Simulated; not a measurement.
# ZrS3: tests of the settings

This session on ZrS3 sets out to test the ratio of density to wavefunction cutoff, then make a cell with atoms moved and axes strained at random.

Program: an electronic-structure code. Level of theory: DFT PBE, scalar-relativistic, plane waves, PAW. These are calculated values, not measurements.

### 1 The starting structure

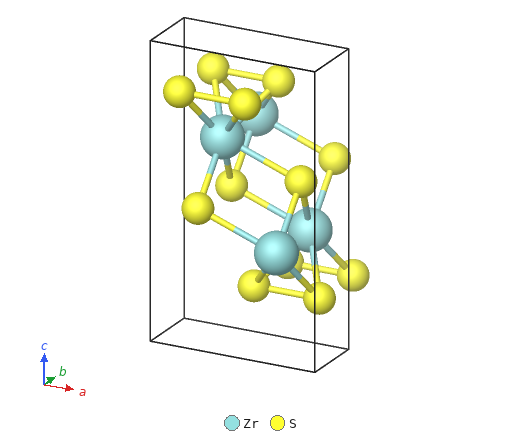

Start, viewed slightly off an axis; zirconium light teal, sulfur yellow. 1×2×1 cells are drawn.

Coordinates:

```cif
data_structure
_symmetry_space_group_name_H-M 'P2_1/m'
_symmetry_Int_Tables_number 11
_cell_length_a 5.1785
_cell_length_b 3.6516
_cell_length_c 9.1979
_cell_angle_alpha 90.000
_cell_angle_beta 97.422
_cell_angle_gamma 90.000
_cell_volume 172.47
loop_
_atom_site_label
_atom_site_type_symbol
_atom_site_symmetry_multiplicity
_atom_site_Wyckoff_symbol
_atom_site_fract_x
_atom_site_fract_y
_atom_site_fract_z
_atom_site_occupancy
Zr1 Zr 2 e 0.28476 0.75000 0.65179 1
S1 S 2 e 0.87426 0.75000 0.17591 1
S2 S 2 e 0.23786 0.25000 0.44721 1
S3 S 2 e 0.52338 0.25000 0.82381 1
```

Source of the structure: the Materials Project (structure only). It is taken as it stands there.

### 2 The base input

The input, input.yaml:

```yaml
crystal:
  lattice:
    - [5.1784842734, 0.0, 0.0]
    - [0.0, 3.65162466, 0.0]
    - [-1.1882176588, 0.0, 9.120816197]
  atoms:
    - { symbol: Zr, position: [0.28475845, 0.75, 0.65178673] }
    - { symbol: Zr, position: [0.71524155, 0.25, 0.34821327] }
    - { symbol: S, position: [0.87426438, 0.75, 0.17590559] }
    - { symbol: S, position: [0.12573562, 0.25, 0.82409441] }
    - { symbol: S, position: [0.23786358, 0.25, 0.44720625] }
    - { symbol: S, position: [0.76213642, 0.75, 0.55279375] }
    - { symbol: S, position: [0.52338434, 0.25, 0.82381262] }
    - { symbol: S, position: [0.47661566, 0.75, 0.17618738] }
basis:
  ecutwfc: 420
kpoints:
  mp_grid: { grid: [6, 8, 4] }
hamiltonian:
  xc: pbe
scf:
  occupations: { method: gaussian, width: 0.02 }
output:
  forces: true
  stress: true
  eigenvalues: true
  populations: true
```

Its results, from an earlier run: -1723.7337 eV/atom at zero smearing, pressure 0.97 GPa, largest force 0.367 eV/Å, gap on the mesh 1.15 eV, in 7 SCF cycles and 17 s.

### 3 Ratio of density to wavefunction cutoff set to 2

input.yaml, as its differences from that of step 2:

```diff
@@ -16,2 +16,3 @@
   ecutwfc: 420
+  ecutrho_ratio: 2
 kpoints:
@@ -26,2 +27 @@
   eigenvalues: true
-  populations: true
```

The run is started by

```bash
> dft run input.yaml --threads 2 --pin off --max-ram 5120MiB --backend cpu --events-out ev --progress --plain --runs-dir out
```

The log of the run:

```text
Warning: basis.ecutrho_ratio = 2 (ecutrho = 840 eV) is below the records' recommended 1680 eV
settings of this run that can trade accuracy for cost: basis.ecutrho_ratio < 4. Do not mix this run's numbers with those of runs without the same settings; the input reference describes each key
Warning: RAYON_NUM_THREADS=2 ignored (pool sized by the plan → 2); use --threads N
Engine: dft, x86_64-unknown-linux-gnu
Pseudopotentials: kind: paw
Pseudopotential: Zr, paw, valence charge 12, recommended cutoff 420 eV (normal), Zr.paw
Pseudopotential: S, paw, valence charge 6, recommended cutoff 420 eV (normal), S.paw
Functional definition: PBE
  parameter kappa = 0.804
  parameter beta = 0.06672455060314922
  exchange = pbe_x(kappa = kappa, mu = beta*pi^2/3)
  correlation = pbe_c(beta = beta)
Crystal: 8 atoms, lattice volume = 172.474 Å³
Basis set: ecut = 420 eV, 3389 PW (Γ), exchange–correlation on 60×48×108 points (8 copies of the dense FFT grid, shifted against one another)
Bands: 38, of which v1, the nominal top of the filled ones, is band 30 counted from 1 (29 counted from 0)
Symmetry: 4 space group operations
Space group: P21/m (ITA 11), of the structure as read, at distance tolerance 5.6e-5 Å
k-points: 70 of 192
Non-local potential: Zr, projectors of the file, l = 0: 3, l = 1: 2, l = 2: 2, l = 3: 2
Non-local potential: S, projectors of the file, l = 0: 2, l = 1: 2, l = 2: 2
PAW form: soft (Blöchl's): semilocal exchange-correlation on the pseudo side does not see the compensation charge
PAW one-centre angular grid: Zr, 590 points (default); XC on 64 Gauss nodes
PAW one-centre angular grid: S, 110 points (default); XC on 64 Gauss nodes
Initial density: superposition of atomic densities (neutral atoms: chi_scale 0, normalization atom), corrected by the library's trained network
Initial wavefunctions: pseudopotential atomic-orbital guess
Functional: x = pbe(κ = 0.804, μ = 0.2195149727645171), c = pbe(β = 0.06672455060314922)
SCF iter   1: F=—  HF=-13789.877515 eV  |F-HF|=—  |Δ(HF+E_count)|=         —  Δρ=4.62e-3  dr2=8.90e-2  ethr=1.77e-3  ⟨swp⟩=6.3  Hψ=11604  notcnv=0
preconditioner: auto → Resta (q_TF=auto, 2.288 Å⁻¹)  ε∞=6.0  [insulator: Δε(μ)=1.148 eV  Ē_g=8.407 eV  σ=0.020 eV  W_gap=1.00  n_scr=40 (ndim 8)  ℏωp=18.8 eV  f_vac=0.022  D(μ)=0.00/eV (n_scr^D=0)  ε∞_Penn≈6.0]
SCF iter   2: F=—  HF=-13789.868142 eV  |F-HF|=—  |Δ(HF+E_count)|=   9.37e-3  Δρ=2.26e-3  dr2=1.02e-2  ethr=1.48e-4  ⟨swp⟩=2.1  Hψ=3605  notcnv=0  defer=179
SCF iter   3: F=—  HF=-13789.869759 eV  |F-HF|=—  |Δ(HF+E_count)|=   1.62e-3  Δρ=9.00e-4  dr2=1.71e-3  ethr=1.69e-5  ⟨swp⟩=2.5  Hψ=4284  notcnv=0  defer=109
automatic band count: iteration 3 solves 37 bands in place of 38: the levels show a gap, and the empty bands left out lie too high to hold charge; the band table lists the bands solved (type scf.n_extra_bands for more)
SCF iter   4: F=—  HF=-13789.870220 eV  |F-HF|=—  |Δ(HF+E_count)|=   4.61e-4  Δρ=1.99e-4  dr2=1.19e-4  ethr=2.86e-6  ⟨swp⟩=2.1  Hψ=3639  notcnv=0  defer=109
SCF iter   5: F=—  HF=-13789.870256 eV  |F-HF|=—  |Δ(HF+E_count)|=   3.56e-5  Δρ=7.74e-5  dr2=1.26e-5  ethr=1.99e-7  ⟨swp⟩=2.0  Hψ=3623  notcnv=0  defer=109
SCF iter   6: F=—  HF=-13789.870252 eV  |F-HF|=—  |Δ(HF+E_count)|=   3.43e-6  Δρ=2.02e-5  dr2=9.43e-7  ethr=2.09e-8  ⟨swp⟩=2.0  Hψ=4021  notcnv=0  defer=109
SCF iter   7: F=-13789.870254 eV  HF=-13789.870253 eV  |F-HF|=6.96e-8  |Δ(HF+E_count)|=   1.23e-6  Δρ=5.00e-6  dr2=6.87e-8  ethr=1.67e-10  ⟨swp⟩=10.0  Hψ=12645  notcnv=0
SCF 1 converged in 7 iterations: F = -13789.870254 eV  dr2 = 6.87e-8
SCF converged after 7 iterations
Free energy (F): -13789.870254 eV
Harris-Foulkes:  -13789.870253 eV  (|F-HF|=6.96e-8)
Internal energy: -13789.870254 eV  (E = F + TS)
E sigma→0 (E₀):  -13789.870254 eV
Fermi energy:    7.537728 eV
--- Per-component energies (eV) ---
  E_band       = -324.454291
  E_kinetic    = 1308.628960
  E_local      = -3161.142644  (includes V_loc(G=0)·N_el)
  E_nonlocal   = 327.810414
  E_hartree    = 1149.272294
  E_xc         = -908.466915
  E_vxc        = -909.657859  (∫ρ·V_xc dr)
  E_paw        = -9508.451419  (= ΣΔE_a)
  E_vpaw       = -188.631314  (= ΣTr[D̂ρ^β])
  E_aug_tail   = 0.000076  (compensation charges beyond the density's cutoff)
  E_ewald      = -2997.521021
  E_smearing   = -0.000000  (= −TS)
  E_closure    = -0.000000  (closes the sum)
  Σ components = -13789.870254   (vs F -13789.870254, Δ=0.00e0)
--- Forces (eV/Å), atoms counted from 1 ---
  atom   1  Zr    -0.00258221     0.00000000    -0.05217678
  atom   2  Zr     0.00258221     0.00000000     0.05217678
  atom   3  S      0.36621873     0.00000000     0.01564149
  atom   4  S     -0.36621873     0.00000000    -0.01564149
  atom   5  S      0.00031745     0.00000000    -0.06700479
  atom   6  S     -0.00031745     0.00000000     0.06700479
  atom   7  S      0.36410195     0.00000000    -0.02770823
  atom   8  S     -0.36410195     0.00000000     0.02770823
  max |Σ_I F_I| component: 5.55e-17 eV/Å
--- Stress (GPa, compression-positive) ---
        1.691410       0.000000       0.032826
        0.000000       0.388912       0.000000
        0.032826       0.000000       0.843898
  P = ⅓ Tr σ = 0.9747 GPa (9.747 kbar)
--- Band table (eV; the first three rows and the last of 70) ---
  k-point 0: bands = ["-41.6467", "-41.6437", "-19.8119", "-19.7711", "-19.6600", "-19.6496", "-19.5881", "-19.5605", "-7.9722", "-7.7454", "-5.3237", "-4.2295", "-2.9938", "-2.9704", "1.4081", "1.6865", "2.5053", "2.7440", "2.8110", "3.4789", "3.6235", "4.7126", "5.0820", "5.9999", "6.5244", "6.5309", "6.5809", "6.6514", "6.8486", "6.9530", "8.1946", "8.5785", "10.3423", "10.4272", "10.7305", "10.9879", "11.1036"]
  k-point 1: bands = ["-41.6467", "-41.6437", "-19.8118", "-19.7711", "-19.6600", "-19.6496", "-19.5881", "-19.5605", "-7.9447", "-7.7777", "-5.3158", "-4.2295", "-2.9955", "-2.9687", "1.4591", "1.6957", "2.0947", "2.8073", "3.1684", "3.4906", "3.6056", "4.7781", "5.1027", "5.8357", "6.4438", "6.5295", "6.6455", "6.6712", "6.8244", "6.9378", "8.1453", "8.6380", "10.3332", "10.4371", "10.6807", "10.9943", "11.0917"]
  k-point 2: bands = ["-41.6467", "-41.6437", "-19.8117", "-19.7712", "-19.6600", "-19.6496", "-19.5881", "-19.5605", "-7.8973", "-7.8299", "-5.3078", "-4.2295", "-2.9970", "-2.9671", "1.5664", "1.6946", "1.8263", "2.8075", "3.4006", "3.5072", "3.5829", "4.9004", "5.1237", "5.6044", "6.4278", "6.5359", "6.6376", "6.6952", "6.8005", "6.9278", "8.1129", "8.6812", "10.3227", "10.4468", "10.6490", "10.9853", "11.0672"]
  k-point 69: bands = ["-41.6344", "-41.6344", "-19.8722", "-19.8722", "-19.7418", "-19.7418", "-19.5586", "-19.5586", "-7.4340", "-7.4340", "-4.4201", "-4.4201", "-3.5059", "-3.5059", "2.0544", "2.0544", "3.3093", "3.3093", "3.7510", "3.7510", "3.9124", "3.9124", "4.1240", "4.1240", "5.1696", "5.1696", "5.5289", "5.5289", "6.0310", "6.0310", "8.9714", "8.9714", "10.2676", "10.2676", "10.4481", "10.4481", "11.1346"]
settings of this run that can trade accuracy for cost: basis.ecutrho_ratio < 4. Do not mix this run's numbers with those of runs without the same settings; the input reference describes each key
```

It took 17 s on 2 threads of Intel Xeon at 2.70GHz, shared host; peak memory 0.7 GiB.

Result: -1723.7338 eV/atom at zero smearing, pressure 0.97 GPa, largest force 0.367 eV/Å and a gap of 1.15 eV on the mesh. The log warns that the cutoff lies under the recommended one.

### 4 Ratio of density to wavefunction cutoff: 3

input.yaml, as its differences from that of step 3:

```diff
@@ -16,3 +16,3 @@
   ecutwfc: 420
-  ecutrho_ratio: 2
+  ecutrho_ratio: 3
 kpoints:
```

The run is started by

```bash
> dft run input.yaml --threads 2 --pin off --max-ram 5120MiB --backend cpu --events-out ev --progress --plain --runs-dir out
```

The log of the run:

```text
Warning: basis.ecutrho_ratio = 3 (ecutrho = 1260 eV) is below the records' recommended 1680 eV
settings of this run that can trade accuracy for cost: basis.ecutrho_ratio < 4. Do not mix this run's numbers with those of runs without the same settings; the input reference describes each key
Warning: RAYON_NUM_THREADS=2 ignored (pool sized by the plan → 2); use --threads N
[... 9 set-up lines as earlier in the session ...]
Crystal: 8 atoms, lattice volume = 172.474 Å³
Basis set: ecut = 420 eV, 3389 PW (Γ), exchange–correlation on 64×48×120 points (8 copies of the dense FFT grid, shifted against one another)
Bands: 38, of which v1, the nominal top of the filled ones, is band 30 counted from 1 (29 counted from 0)
[... 2 set-up lines as earlier in the session ...]
k-points: 70 of 192
[... 8 set-up lines as earlier in the session ...]
SCF iter   1: F=—  HF=-13789.877245 eV  |F-HF|=—  |Δ(HF+E_count)|=         —  Δρ=4.63e-3  dr2=8.90e-2  ethr=1.77e-3  ⟨swp⟩=6.3  Hψ=11590  notcnv=0
preconditioner: auto → Resta (q_TF=auto, 2.288 Å⁻¹)  ε∞=6.0  [insulator: Δε(μ)=1.148 eV  Ē_g=8.407 eV  σ=0.020 eV  W_gap=1.00  n_scr=40 (ndim 8)  ℏωp=18.8 eV  f_vac=0.023  D(μ)=0.00/eV (n_scr^D=0)  ε∞_Penn≈6.0]
SCF iter   2: F=—  HF=-13789.867887 eV  |F-HF|=—  |Δ(HF+E_count)|=   9.36e-3  Δρ=2.26e-3  dr2=1.01e-2  ethr=1.48e-4  ⟨swp⟩=2.1  Hψ=3595  notcnv=0  defer=178
SCF iter   3: F=—  HF=-13789.869502 eV  |F-HF|=—  |Δ(HF+E_count)|=   1.62e-3  Δρ=9.02e-4  dr2=1.73e-3  ethr=1.69e-5  ⟨swp⟩=2.5  Hψ=4276  notcnv=0  defer=109
automatic band count: iteration 3 solves 37 bands in place of 38: the levels show a gap, and the empty bands left out lie too high to hold charge; the band table lists the bands solved (type scf.n_extra_bands for more)
SCF iter   4: F=—  HF=-13789.869962 eV  |F-HF|=—  |Δ(HF+E_count)|=   4.60e-4  Δρ=1.99e-4  dr2=1.19e-4  ethr=2.89e-6  ⟨swp⟩=2.1  Hψ=3628  notcnv=0  defer=109
SCF iter   5: F=—  HF=-13789.869997 eV  |F-HF|=—  |Δ(HF+E_count)|=   3.50e-5  Δρ=7.74e-5  dr2=1.25e-5  ethr=1.98e-7  ⟨swp⟩=2.0  Hψ=3624  notcnv=0  defer=109
SCF iter   6: F=—  HF=-13789.869902 eV  |F-HF|=—  |Δ(HF+E_count)|=   9.49e-5  Δρ=1.99e-5  dr2=9.46e-7  ethr=2.08e-8  ⟨swp⟩=2.0  Hψ=4007  notcnv=0  defer=109
SCF iter   7: F=-13789.869903 eV  HF=-13789.869903 eV  |F-HF|=7.56e-8  |Δ(HF+E_count)|=   1.19e-6  Δρ=4.87e-6  dr2=6.29e-8  ethr=1.67e-10  ⟨swp⟩=10.0  Hψ=12655  notcnv=0
SCF 1 converged in 7 iterations: F = -13789.869903 eV  dr2 = 6.29e-8
SCF converged after 7 iterations
Free energy (F): -13789.869903 eV
Harris-Foulkes:  -13789.869903 eV  (|F-HF|=7.56e-8)
Internal energy: -13789.869903 eV  (E = F + TS)
E sigma→0 (E₀):  -13789.869903 eV
Fermi energy:    7.537742 eV
--- Per-component energies (eV) ---
  E_band       = -324.453263
  E_kinetic    = 1308.630189
  E_local      = -3161.138464  (includes V_loc(G=0)·N_el)
  E_nonlocal   = 327.807821
  E_hartree    = 1149.270419
  E_xc         = -908.467840
  E_vxc        = -909.657934  (∫ρ·V_xc dr)
  E_paw        = -9508.451187  (= ΣΔE_a)
  E_vpaw       = -188.631013  (= ΣTr[D̂ρ^β])
  E_aug_tail   = 0.000180  (compensation charges beyond the density's cutoff)
  E_ewald      = -2997.521021
  E_smearing   = -0.000000  (= −TS)
  E_closure    = -0.000000  (closes the sum)
  Σ components = -13789.869903   (vs F -13789.869903, Δ=0.00e0)
--- Forces (eV/Å), atoms counted from 1 ---
  atom   1  Zr    -0.00256886     0.00000000    -0.05192991
  atom   2  Zr     0.00256886     0.00000000     0.05192991
  atom   3  S      0.36620403     0.00000000     0.01567450
  atom   4  S     -0.36620403     0.00000000    -0.01567450
  atom   5  S      0.00033468     0.00000000    -0.06692877
  atom   6  S     -0.00033468     0.00000000     0.06692877
  atom   7  S      0.36407375     0.00000000    -0.02773712
  atom   8  S     -0.36407375     0.00000000     0.02773712
  max |Σ_I F_I| component: 5.55e-17 eV/Å
--- Stress (GPa, compression-positive) ---
        1.688899       0.000000       0.032825
        0.000000       0.386910       0.000000
        0.032825       0.000000       0.842278
  P = ⅓ Tr σ = 0.9727 GPa (9.727 kbar)
--- Band table (eV; the first three rows and the last of 70) ---
  k-point 0: bands = ["-41.6467", "-41.6437", "-19.8119", "-19.7711", "-19.6600", "-19.6496", "-19.5881", "-19.5605", "-7.9722", "-7.7454", "-5.3237", "-4.2294", "-2.9937", "-2.9703", "1.4081", "1.6865", "2.5053", "2.7440", "2.8110", "3.4789", "3.6235", "4.7126", "5.0820", "6.0000", "6.5244", "6.5309", "6.5809", "6.6514", "6.8486", "6.9530", "8.1946", "8.5785", "10.3423", "10.4272", "10.7305", "10.9879", "11.1036"]
  k-point 1: bands = ["-41.6467", "-41.6437", "-19.8118", "-19.7712", "-19.6600", "-19.6496", "-19.5881", "-19.5605", "-7.9447", "-7.7776", "-5.3157", "-4.2294", "-2.9955", "-2.9686", "1.4591", "1.6957", "2.0947", "2.8074", "3.1684", "3.4906", "3.6056", "4.7782", "5.1027", "5.8358", "6.4438", "6.5295", "6.6455", "6.6711", "6.8244", "6.9378", "8.1453", "8.6380", "10.3332", "10.4371", "10.6807", "10.9943", "11.0917"]
  k-point 2: bands = ["-41.6467", "-41.6437", "-19.8117", "-19.7712", "-19.6600", "-19.6496", "-19.5881", "-19.5605", "-7.8972", "-7.8298", "-5.3077", "-4.2294", "-2.9970", "-2.9671", "1.5664", "1.6946", "1.8263", "2.8075", "3.4006", "3.5072", "3.5829", "4.9004", "5.1238", "5.6044", "6.4278", "6.5359", "6.6376", "6.6952", "6.8005", "6.9278", "8.1129", "8.6812", "10.3227", "10.4468", "10.6490", "10.9853", "11.0672"]
  k-point 69: bands = ["-41.6343", "-41.6343", "-19.8722", "-19.8722", "-19.7418", "-19.7418", "-19.5586", "-19.5586", "-7.4339", "-7.4339", "-4.4200", "-4.4200", "-3.5058", "-3.5058", "2.0544", "2.0544", "3.3094", "3.3094", "3.7510", "3.7510", "3.9124", "3.9124", "4.1240", "4.1240", "5.1696", "5.1696", "5.5289", "5.5289", "6.0310", "6.0310", "8.9714", "8.9714", "10.2676", "10.2676", "10.4481", "10.4481", "11.1346"]
settings of this run that can trade accuracy for cost: basis.ecutrho_ratio < 4. Do not mix this run's numbers with those of runs without the same settings; the input reference describes each key
```

Wall time 16 s (2 threads of Intel Xeon at 2.70GHz, shared host); peak memory 0.71 GiB.

Read-out: -1723.7337 eV/atom at zero smearing, pressure 0.97 GPa, largest force 0.367 eV/Å and a gap of 1.15 eV on the mesh. The log warns that the cutoff lies under the recommended one.

(Part 1 of 2 ends here.)
